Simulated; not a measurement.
## C$_{2}$H$_{8}$Si: geometry relaxation

The run: geometry relaxation of C$_{2}$H$_{8}$Si. Method and program: RKS PBE0-D4/def2-TZVP.

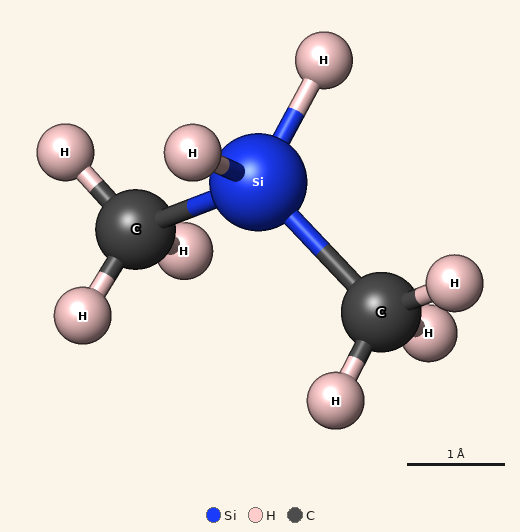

Fig. 1: The starting structure (ball-and-stick view, seen at a tilt).

The input:
```yaml
crystal:
  periodic: [false, false, false]
  atoms:
    - {symbol: Si, position_ang: [-0.804406, 0.307119, -0.970804]}
    - {symbol: H, position_ang: [-0.859007, -1.184622, -1.051516]}
    - {symbol: H, position_ang: [-1.701101, 0.815462, -2.051221]}
    - {symbol: C, position_ang: [0.945658, 0.889539, -1.273441]}
    - {symbol: C, position_ang: [-1.437885, 0.870144, 0.695132]}
    - {symbol: H, position_ang: [1.594279, 0.514413, -0.478338]}
    - {symbol: H, position_ang: [0.996436, 1.981376, -1.273506]}
    - {symbol: H, position_ang: [1.325672, 0.534301, -2.233998]}
    - {symbol: H, position_ang: [-2.449661, 0.504000, 0.883641]}
    - {symbol: H, position_ang: [-0.776453, 0.494966, 1.479586]}
    - {symbol: H, position_ang: [-1.457693, 1.961413, 0.753750]}
basis:
  gaussian: {orbitals: def2-TZVP}
hamiltonian: {xc: pbe0, dispersion: d4}
relax: {f_tol: 0.005, max_steps: 200}
```

Launch command:
```bash
dft run in.yaml --threads 8 --pin off --events-out ev --progress --plain --max-ram 19148MiB
```

The program's output:
```
Functional definition: PBE0
  name "PBE0"
  cite "Adamo & Barone, J. Chem. Phys. 110, 6158 (1999) doi:10.1063/1.478522"
  cite "Perdew, Burke & Ernzerhof, Phys. Rev. Lett. 77, 3865 (1996) doi:10.1103/PhysRevLett.77.3865"
  parent pbe
  parameter a = 0.25
  parameter kappa = 0.804
  parameter beta = 0.06672455060314922
  exchange = (1 - a)*pbe_x(kappa = kappa, mu = beta*pi^2/3) + a*exact_x
  correlation = pbe_c(beta = beta)
980 factors; their error is unknown
mean field evaluation 1: about -10068.4835 eV, gradient 6.4e1 eV
mean field evaluation 2: about -10065.6224 eV, gradient 6.7e1 eV
mean field evaluation 4: about -10077.5487 eV, gradient 1.3e0 eV
mean field evaluation 8: about -10077.5760 eV, gradient 2.9e-1 eV
mean field -10077.57615313 eV, -370.3440928010 hartree, gradient 7.1e-5 eV, S^2 0.000000; 0 other end points of the search recorded, 0 dependent functions left out
the calculation of the forces begins
reference -10077.57618455 eV, -370.3440939556 hartree; 17, 17 occupied and 130, 130 virtual orbitals, 980 factors
relax step   1: F+E_penalty+E_count = -10077.72173901 eV  Δ(F+E_penalty+E_count) = +0.000e0 eV  max|allowed force component| = 2.003e-1 eV/Å  Δτ_max = 0.0000 Å  (24 SCF iters, accepted)
these checks for a lower state are left out or cut short: starts, cluster_reference, orbital_swaps, neighbouring_geometries, increment
980 factors; their error is unknown
mean field evaluation 16: about -10077.5551 eV, gradient 9.0e-1 eV
mean field -10077.57964508 eV, -370.3442211279 hartree, gradient 5.1e-6 eV, S^2 0.000000; 0 other end points of the search recorded, 0 dependent functions left out
the calculation of the forces begins
reference -10077.57967652 eV, -370.3442222834 hartree; 17, 17 occupied and 130, 130 virtual orbitals, 980 factors
relax step   2: F+E_penalty+E_count = -10077.72526167 eV  Δ(F+E_penalty+E_count) = -3.523e-3 eV  max|allowed force component| = 3.248e-2 eV/Å  Δτ_max = 0.0146 Å  (29 SCF iters, accepted)
these checks for a lower state are left out or cut short: starts, cluster_reference, orbital_swaps, neighbouring_geometries, increment
980 factors; their error is unknown
mean field -10077.58026525 eV, -370.3442439188 hartree, gradient 5.1e-6 eV, S^2 0.000000; 0 other end points of the search recorded, 0 dependent functions left out
the calculation of the forces begins
reference -10077.58029669 eV, -370.3442450740 hartree; 17, 17 occupied and 130, 130 virtual orbitals, 980 factors
relax step   3: F+E_penalty+E_count = -10077.72573228 eV  Δ(F+E_penalty+E_count) = -4.706e-4 eV  max|allowed force component| = 8.259e-3 eV/Å  Δτ_max = 0.0143 Å  (29 SCF iters, accepted)
these checks for a lower state are left out or cut short: starts, cluster_reference, orbital_swaps, neighbouring_geometries, increment
980 factors; their error is unknown
mean field evaluation 32: about -10077.5803 eV, gradient 2.9e-1 eV
mean field -10077.58042502 eV, -370.3442497902 hartree, gradient 5.1e-6 eV, S^2 0.000000; 0 other end points of the search recorded, 0 dependent functions left out
the calculation of the forces begins
reference -10077.58045645 eV, -370.3442509452 hartree; 17, 17 occupied and 130, 130 virtual orbitals, 980 factors
relax step   4: F+E_penalty+E_count = -10077.72582793 eV  Δ(F+E_penalty+E_count) = -9.565e-5 eV  max|allowed force component| = 6.114e-3 eV/Å  Δτ_max = 0.0097 Å  (29 SCF iters, accepted)
these checks for a lower state are left out or cut short: starts, cluster_reference, orbital_swaps, neighbouring_geometries, increment
980 factors; their error is unknown
mean field -10077.58045796 eV, -370.3442510007 hartree, gradient 5.1e-6 eV, S^2 0.000000; 0 other end points of the search recorded, 0 dependent functions left out
the calculation of the forces begins
reference -10077.58048939 eV, -370.3442521556 hartree; 17, 17 occupied and 130, 130 virtual orbitals, 980 factors
relax step   5: F+E_penalty+E_count = -10077.72585650 eV  Δ(F+E_penalty+E_count) = -2.857e-5 eV  max|allowed force component| = 6.135e-4 eV/Å  Δτ_max = 0.0051 Å  (29 SCF iters, accepted)
```

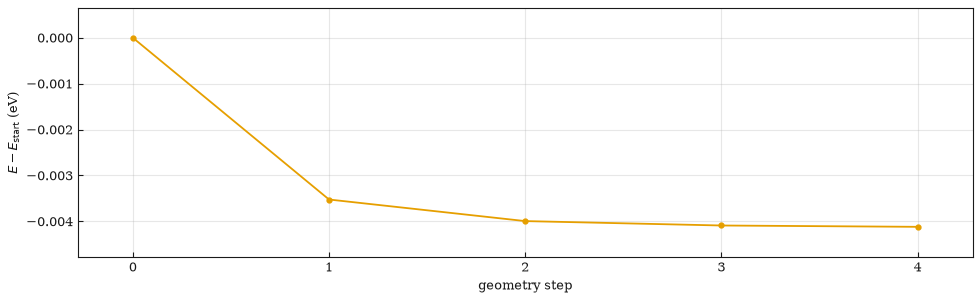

Fig. 2: Progress of the relaxation, step by step (the first geometry is step 0 here and step 1 in the log).

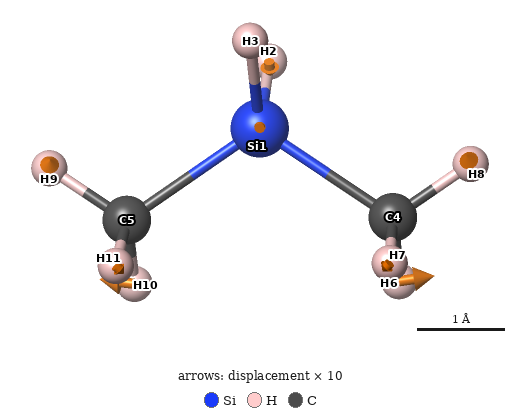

Fig. 3: The starting structure with the displacements as orange arrows, magnified 10 times (ball-and-stick view, seen at a tilt). The two geometries are laid on each other by the best rigid fit. The energy falls by 0.004 eV in 4 geometry steps. Largest force component: 0.2 eV/Å at the start, 0.00061 eV/Å at the end. The largest moves after the best rigid fit, 0.042 Å, are those of H6 and H10. By element the largest moves are H 0.042 Å, Si 0.009 Å, C 0.002 Å. (Atoms are counted from 1 in the order of the input.)

```
980 factors; their error is unknown
mean field -10077.58045796 eV, -370.3442510007 hartree, gradient 1.7e-5 eV, S^2 0.000000; 1 other end points of the search recorded, 0 dependent functions left out
the calculation of the forces begins
reference -10077.58048939 eV, -370.3442521556 hartree; 17, 17 occupied and 130, 130 virtual orbitals, 980 factors
Total energy: -10077.72588793 eV, -370.3495954534 hartree
Atom 0 at    -0.804429     0.298455    -0.970829 Å, force     0.000197     0.000165     0.000231 eV/Å
Atom 1 at    -0.844843    -1.190950    -1.034357 Å, force     0.000294    -0.000057     0.000359 eV/Å
Atom 2 at    -1.698151     0.813384    -2.047930 Å, force     0.000113    -0.000302     0.000127 eV/Å
Atom 3 at     0.945448     0.889336    -1.275219 Å, force    -0.000058     0.000082     0.000122 eV/Å
Atom 4 at    -1.439668     0.870036     0.694593 Å, force     0.000116     0.000112    -0.000037 eV/Å
Atom 5 at     1.623907     0.508899    -0.507434 Å, force    -0.000055    -0.000173    -0.000614 eV/Å
Atom 6 at     0.996267     1.980975    -1.259573 Å, force     0.000003    -0.000235     0.000244 eV/Å
Atom 7 at     1.311376     0.549028    -2.246585 Å, force    -0.000262     0.000416    -0.000053 eV/Å
Atom 8 at    -2.459393     0.518591     0.867542 Å, force    -0.000007     0.000415    -0.000264 eV/Å
Atom 9 at    -0.810348     0.489133     1.502925 Å, force    -0.000569    -0.000179    -0.000168 eV/Å
Atom 10 at    -1.444326     1.961224     0.756152 Å, force     0.000228    -0.000244     0.000052 eV/Å
Dipole moment:     0.089355     0.093235     0.109108 e Å
```

Trajectory as extended XYZ (Å, eV, eV/Å), 5 frames, from step=1 to step=5:
```
11
Properties=species:S:1:pos:R:3:forces:R:3 step=1 energy=-10077.72174
Si   -0.8044    0.3071   -0.9708   -0.1659  -0.1040  -0.2003
H    -0.8590   -1.1846   -1.0515    0.0364   0.0506   0.0442
H    -1.7011    0.8155   -2.0512    0.0199   0.0258   0.0238
C     0.9457    0.8895   -1.2734   -0.0493   0.0226   0.0333
C    -1.4379    0.8701    0.6951    0.0420   0.0240  -0.0416
H     1.5943    0.5144   -0.4783    0.0927   0.0232  -0.0397
H     0.9964    1.9814   -1.2735    0.0208  -0.0093   0.0228
H     1.3257    0.5343   -2.2340    0.0058  -0.0226   0.0374
H    -2.4497    0.5040    0.8836    0.0360  -0.0224   0.0124
H    -0.7765    0.4950    1.4796   -0.0565   0.0215   0.0831
H    -1.4577    1.9614    0.7538    0.0182  -0.0093   0.0245
11
Properties=species:S:1:pos:R:3:forces:R:3 step=2 energy=-10077.72526
Si   -0.8107    0.3027   -0.9784    0.0033  -0.0325   0.0040
H    -0.8506   -1.1883   -1.0415   -0.0086   0.0251  -0.0101
H    -1.7041    0.8224   -2.0550    0.0129  -0.0103   0.0154
C     0.9419    0.8884   -1.2708   -0.0120   0.0097  -0.0069
C    -1.4346    0.8692    0.6920   -0.0047   0.0100  -0.0131
H     1.6059    0.5147   -0.4871    0.0111   0.0014  -0.0152
H     0.9936    1.9801   -1.2660    0.0056   0.0014   0.0025
H     1.3194    0.5370   -2.2332    0.0169  -0.0034  -0.0060
H    -2.4477    0.5067    0.8777   -0.0090  -0.0036   0.0155
H    -0.7872    0.4951    1.4892   -0.0168   0.0009   0.0079
H    -1.4499    1.9603    0.7523    0.0014   0.0012   0.0059
11
Properties=species:S:1:pos:R:3:forces:R:3 step=3 energy=-10077.72573
Si   -0.8076    0.3003   -0.9747    0.0056  -0.0022   0.0068
H    -0.8494   -1.1892   -1.0399   -0.0020   0.0040  -0.0023
H    -1.7004    0.8192   -2.0506    0.0005  -0.0028   0.0005
C     0.9441    0.8886   -1.2738   -0.0012   0.0007   0.0083
C    -1.4380    0.8693    0.6935    0.0082   0.0009   0.0002
H     1.6157    0.5132   -0.4974    0.0016   0.0001  -0.0051
H     0.9957    1.9803   -1.2650   -0.0006   0.0015   0.0001
H     1.3179    0.5413   -2.2394    0.0002  -0.0017  -0.0074
H    -2.4535    0.5110    0.8752   -0.0072  -0.0018  -0.0012
H    -0.7991    0.4935    1.4968   -0.0052   0.0000   0.0007
H    -1.4494    1.9605    0.7546    0.0002   0.0014  -0.0006
11
Properties=species:S:1:pos:R:3:forces:R:3 step=4 energy=-10077.72583
Si   -0.8053    0.2989   -0.9718    0.0029   0.0060   0.0035
H    -0.8474   -1.1902   -1.0375    0.0012  -0.0028   0.0015
H    -1.6983    0.8162   -2.0481   -0.0020   0.0001  -0.0025
C     0.9453    0.8889   -1.2750    0.0035  -0.0028   0.0061
C    -1.4394    0.8696    0.6945    0.0053  -0.0027   0.0045
H     1.6221    0.5112   -0.5043   -0.0031   0.0004  -0.0023
H     0.9961    1.9806   -1.2625   -0.0011   0.0000  -0.0003
H     1.3143    0.5456   -2.2441   -0.0033   0.0007  -0.0024
H    -2.4575    0.5152    0.8708   -0.0017   0.0007  -0.0036
H    -0.8070    0.4914    1.5018   -0.0017   0.0004  -0.0034
H    -1.4471    1.9608    0.7555   -0.0001   0.0000  -0.0011
11
Properties=species:S:1:pos:R:3:forces:R:3 step=5 energy=-10077.72586
Si   -0.8044    0.2985   -0.9708    0.0002   0.0002   0.0002
H    -0.8448   -1.1909   -1.0344    0.0003  -0.0001   0.0004
H    -1.6982    0.8134   -2.0479    0.0001  -0.0003   0.0001
C     0.9454    0.8893   -1.2752   -0.0001   0.0001   0.0001
C    -1.4397    0.8700    0.6946    0.0001   0.0001   0.0000
H     1.6239    0.5089   -0.5074   -0.0001  -0.0002  -0.0006
H     0.9963    1.9810   -1.2596    0.0000  -0.0002   0.0002
H     1.3114    0.5490   -2.2466   -0.0003   0.0004  -0.0001
H    -2.4594    0.5186    0.8675    0.0000   0.0004  -0.0003
H    -0.8103    0.4891    1.5029   -0.0006  -0.0002  -0.0002
H    -1.4443    1.9612    0.7562    0.0002  -0.0002   0.0001
```

Summary:

```csv
quantity,value
outcome,converged
total energy,−10077.7259 eV
mean-field energy,−10077.5805 eV
dispersion energy,−0.1454 eV
SCF solution under orbital rotations,stable
largest force (length of the vector) at the end,0.001 eV/Å
dipole moment,0.81 D
hardware,"8 threads of Oxide Virtual Turin-like, 27 GiB of memory available, shared host"
wall time,6 s (CPU time 27 s)
peak memory,0.64 GiB
```
